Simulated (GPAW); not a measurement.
# How little is enough? Convergence of the optics of ZnS

Aim: the local-field cutoff that the static response and the spectrum of ZnS need.

Program: GPAW 26.7.0. Level of theory: DFT, PBE, plane-wave PAW (GPAW data sets), scalar-relativistic, RPA, optical limit. Results are calculated unless marked as measured.

The database entry behind the starting cell differs from later determinations by our own check (about 0.1 % short), so it need not match the best structure at ambient conditions.

### Step 1. The structure

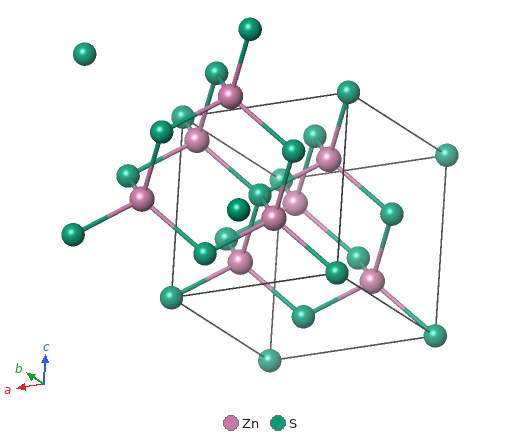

The starting structure, seen from a free direction (zinc pink, sulfur teal). 1×2×1 cells are drawn. This picture shows the conventional cell, with its axes. Bonds to atoms that aren't drawn are left out. Some periodic images of atoms are drawn too.

Structure file:

```xyz
2
Lattice="0.0000 2.7020 2.7020 2.7020 0.0000 2.7020 2.7020 2.7020 0.0000" Properties=species:S:1:pos:R:3 pbc="T T T"
Zn    4.0530    4.0530    4.0530
S     0.0000    0.0000    0.0000
```

### Step 2. Spectrum

Local fields come from the short-wavelength part of the response; the cutoff sets how many plane waves describe it.

df.py reads:

```python
from gpaw.response.df import DielectricFunction

df = DielectricFunction('full.gpw', frequencies={'type': 'nonlinear', 'domega0': 0.03, 'omega2': 8},
                        ecut=20,
                        eta=0.12,
                        nbands=33,
                        txt='df.txt')
for direction in ['x']:
    df.get_dielectric_function(xc='RPA', direction=direction, filename=f'df_{direction}.csv')
```

Run with:

```
$ OMP_NUM_THREADS=1 python df.py
```

Numbers of over 12 decimals in the logs are rounded to 6 here.

Output:

```text
Using integrator: PointIntegrator
NonLinearFrequencyDescriptor(from 0.000 to 54.352 eV, 476 points)
Nonperiodic BCs:  [False False False]
Using integrator: PointIntegrator
NonLinearFrequencyDescriptor(from 0.000 to 54.352 eV, 476 points)
Nonperiodic BCs:  [False False False]

Calculating chi0 body with:
    Ground state adapter containing:
    Number of spins: 1
    Number of kpoints: 2197
    Number of irreducible kpoints: 84
    Number of completely occupied states: 9
    Number of partially occupied states: 9

    Linear response parametrization:
    q_c: [0.0, 0.0, 0.0]
[...]
Calculating chi0 optical extensions with:
    Ground state adapter containing:
    Number of spins: 1
    Number of kpoints: 2197
    Number of irreducible kpoints: 84
    Number of completely occupied states: 9
    Number of partially occupied states: 9

    Linear response parametrization:
    Number of frequency points: 476
    Planewave cutoff: 20.0
    Number of bands: 33
    Number of planewaves: 9
    Broadening (eta): 0.12
Integrating chi0 head and wings.

Symmetries of q_c:
    Direct symmetries (Uq -> q): 24
    Indirect symmetries (TUq -> q): 24
In total 48 allowed symmetries.

84 groups of equivalent kpoints. 96.176604% reduction.

Integral kind: spectral function wings
```

Wall time 12 s (1 thread of Arm Neoverse V1, shared host); peak memory 0.23 GiB.

The Im ε, E ∥ x has structure finer than the step of the table below, so its rows give means over 1 eV, whole bins alone (the curve runs from 0 to 14.0 eV). Peaks (eV: height): 4.6: 6.92, 5.9: 12.7, 7.6: 6.37.

Values under the direct gap are tails of Lorentzian lines. Im ε, E ∥ x against photon energy; means over each step:

| photon energy (eV) | Im ε, E ∥ x |
| --- | --- |
| 1 | 0.0506 |
| 2 | 0.358 |
| 3 | 1.50 |
| 4 | 3.95 |
| 5 | 5.79 |
| 6 | 9.66 |
| 7 | 5.50 |
| 8 | 5.52 |
| 9 | 3.73 |
| 10 | 2.46 |
| 11 | 2.13 |
| 12 | 1.58 |
| 13 | 1.36 |

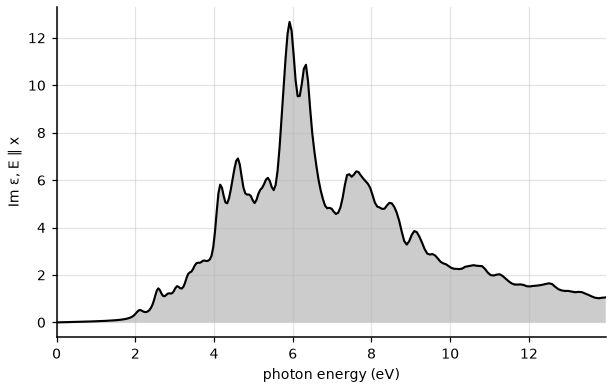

Im ε, E ∥ x against photon energy.

### Step 3. Local-field cutoff

This series holds local fields. The dielectric matrix grows with this cutoff, and its cost grows faster.

df.py: that of step 2 with these lines changed.

```diff
@@ -3,3 +3,3 @@
 df = DielectricFunction('full.gpw', frequencies={'type': 'nonlinear', 'domega0': 0.03, 'omega2': 8},
-                        ecut=20,
+                        ecut=35,
                         eta=0.12,
```

The other runs of the series differ from it in this setting alone.

| local-field cutoff | electronic dielectric constant ε∞, mean over x, y and z (by symmetry where fewer were run) | against the last (%) | main peak (eV) | curve against the last (%) | time | memory (GiB) |
| --- | --- | --- | --- | --- | --- | --- |
| 20 eV | 5.723 | +3.10 | 5.92 | 4.2 | 12 s | 0.23 |
| 35 eV | 5.653 | +1.85 | 5.92 | 4.0 | 12 s | 0.23 |
| 50 eV | 5.63 | +1.43 | 5.93 | 2.3 | 12 s | 0.24 |
| 90 eV | 5.574 | +0.43 | 5.94 | 0.6 | 13 s | 0.31 |
| 110 eV | 5.563 | +0.23 | 5.94 | 0.3 | 15 s | 0.5 |
| 140 eV | 5.555 | +0.09 | 5.94 | 0.1 | 20 s | 0.84 |
| 180 eV | 5.555 | +0.08 | 5.94 | 0.1 | 21 s | 0.93 |
| 230 eV | 5.55 | +0.00 | 5.94 | 0.0 | 51 s | 2.6 |

The curve's departure is the area between Im ε of a run and of the last, over the area under the last, as far as both reach. Times are for 1 thread of Arm Neoverse V1, shared host.

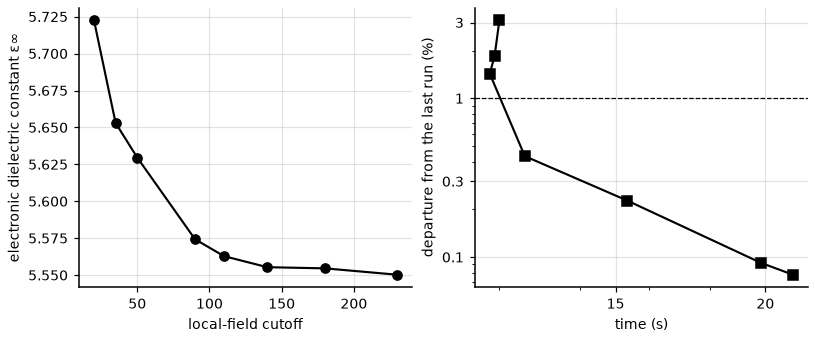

The result against the local-field cutoff, and its departure from the last run against time; the dashed line marks 1 %.

The runs together. Table of Im ε by photon energy; read off at these points:

| photon energy (eV) | 20 eV | 110 eV | 230 eV |
| --- | --- | --- | --- |
| 0.00 | 0 | 0 | 0 |
| 0.50 | 0.0212 | 0.0200 | 0.0199 |
| 1.00 | 0.0477 | 0.0447 | 0.0446 |
| 1.50 | 0.0930 | 0.0873 | 0.0870 |
| 2.00 | 0.355 | 0.336 | 0.335 |
| 2.50 | 1.09 | 1.02 | 1.02 |
| 3.00 | 1.39 | 1.29 | 1.28 |
| 3.50 | 2.37 | 2.15 | 2.14 |
| 4.00 | 3.48 | 3.01 | 3.00 |
| 4.50 | 6.32 | 5.62 | 5.59 |
| 4.61 | 6.90 | 6.31 | 6.28 |
| 5.00 | 5.11 | 4.79 | 4.76 |
| 5.50 | 5.62 | 5.26 | 5.23 |
| 5.92 | 12.7 | 12.3 | 12.3 |
| 6.00 | 11.7 | 11.7 | 11.7 |
| 6.33 | 10.9 | 10.9 | 10.9 |
| 6.50 | 7.92 | 8.13 | 8.13 |
| 7.00 | 4.76 | 4.77 | 4.76 |
| 7.50 | 6.15 | 6.08 | 6.07 |
| 7.61 | 6.37 | 6.29 | 6.27 |
| 8.00 | 5.51 | 5.66 | 5.66 |
| 8.50 | 5.03 | 5.08 | 5.08 |
| 9.00 | 3.60 | 3.67 | 3.67 |
| 9.50 | 2.87 | 2.96 | 2.97 |
| 10.00 | 2.33 | 2.37 | 2.38 |
| 10.50 | 2.38 | 2.38 | 2.38 |
| 11.00 | 2.04 | 2.13 | 2.13 |
| 11.50 | 1.72 | 1.77 | 1.76 |
| 12.00 | 1.52 | 1.53 | 1.53 |
| 12.50 | 1.65 | 1.65 | 1.65 |
| 13.00 | 1.33 | 1.31 | 1.31 |
| 13.50 | 1.17 | 1.18 | 1.18 |

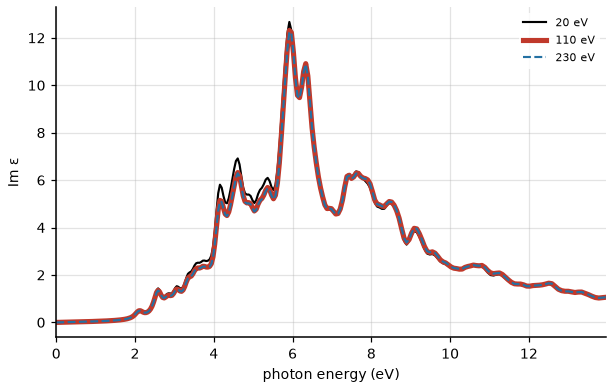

Im ε, plotted against photon energy.

From 90 eV on, the result stays within 1 % of the last run, at 25 % of its time. The whole curve is within 5 % from 20 eV on.

### Step 4. Results

```
local-field cutoff : 90 eV (5.574, 13 s)
```

In words: Settings that hold the static response within 1 %: local-field cutoff: 90 eV. The cheapest run is off by 3.1 %. For the whole curve within 5 %: local-field cutoff: 20 eV. The other settings weren't varied here. Convergence concerns the numerics only. Excitons and phonon-assisted transitions are missing; PBE gaps are as a rule too small, which pulls the onset down and ε∞ up. The sum runs over mesh points, so small or evenly spaced maxima can still be ripples of the mesh. The local-field cutoff is low, so local fields may not be converged. In this version of GPAW the matrix elements of the optical limit are incomplete, which can lower ε − 1 by up to a tenth where first-row anions or d states rule, and shift it by more in d metals.

[Machine, clock and banner lines and Python warnings are left out of the logs.]

[Logs are printed without paths, hosts, clocks, repeated set-up lines and the standing remarks that a program may print on its own settings, such as how far it seeks lower states.]

[Hosts, paths, dates, database ids (printed as entryN), source tags and the programs' standing remarks are cut or masked in the printed files.]
